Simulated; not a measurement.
# Density of states of GeI₂

GeI₂ in the trigonal space group P3̄m1; a = 4.263 Å and c = 21.802 Å. Calculated with the LDA functional (a plane-wave cutoff of 420 eV and 6 × 6 × 2 k-points); the density of states was taken on 12 × 12 × 2 k-points. The curves are smoothed (Gaussian, σ = 0.1 eV). Zero is the top of the valence band.

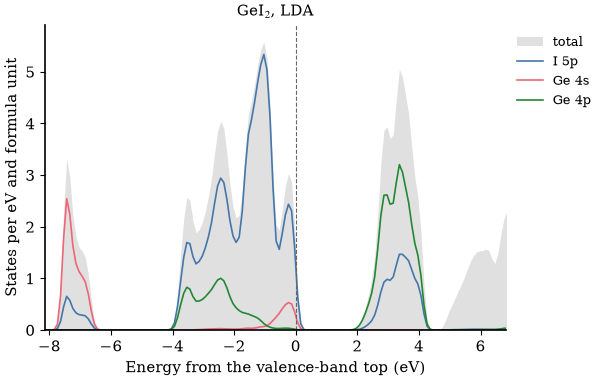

At the top of the valence band, within 1 eV of its edge, the states are mainly I 5p (86 %) with Ge 4s (11 %). Above the gap of 1.9 eV, the first 1.5 eV of empty states are mainly Ge 4p (67 %) with I 5p (25 %). The tallest filled peak in the plot stands near −1.0 eV and is nearly all I 5p (95 %). Two groups of filled states stand apart in the plot, 2.8 eV from each other: 12 electrons per formula unit between −3.8 and 0.0 eV (I 5p leads) and 2 electrons per formula unit between −7.5 and −6.6 eV (Ge 4s leads).

LDA as a rule gives too small a gap. The run has no spin–orbit coupling, which matters for I. The structure is taken as given: this run doesn't tell whether it is the form that the compound takes at room conditions.

Measured cost: 29 s on 4 threads of Arm Neoverse V1, shared host (SCF and DOS, LDA, GeI2, 9 atoms, k-mesh 6×6×2, cutoff 420 eV, dense mesh 12×12×2).
